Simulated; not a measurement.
# Resistivity of CaIrSi₃ from phonon scattering

CaIrSi₃ (space group I4mm, No. 107), with a = 4.171 Å and c = 9.833 Å. Computed with PBEsol: phonons by linear response on 4 × 4 × 4 wavevectors and couplings interpolated to a 20 × 20 × 20 mesh, at the computed lattice constants.

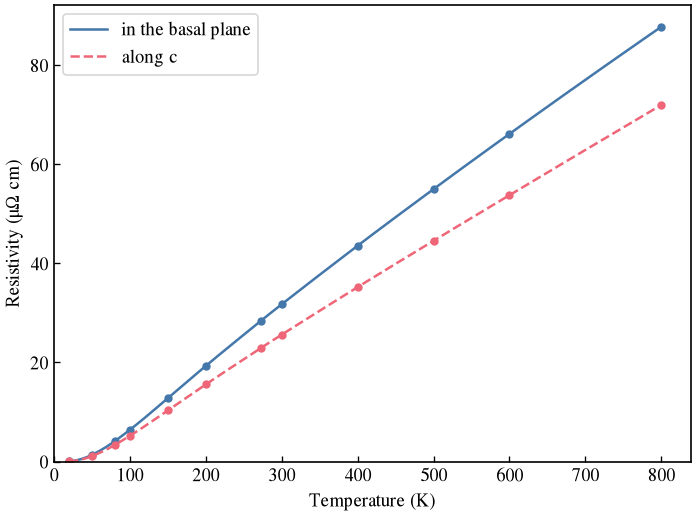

At 300 K scattering by phonons gives 31.7 μΩ cm in the basal plane and 25.6 μΩ cm along c. Above room temperature the resistivity in the basal plane rises as T to the power 1.04, in proportion to T, as the number of phonons does. Between 20 and 50 K the resistivity rises as T to the power 3.4: fewer phonons are excited, and those that are scatter electrons through small angles. Impurities, defects and surfaces, which add to the resistivity of a real sample, are left out.

Spin–orbit coupling is left out; with Ir in the crystal it can change these values noticeably.

Cost of the run (DFPT phonons and electron-phonon coupling, PBEsol, CaSi3Ir, 5 atoms, k-mesh 12×12×12, cutoff 420 eV, q-mesh 4×4×4, dense mesh 20×20×20): 3.7 min of wall time on 1 × NVIDIA GB200 with 16 threads of Arm Neoverse V2, shared host.
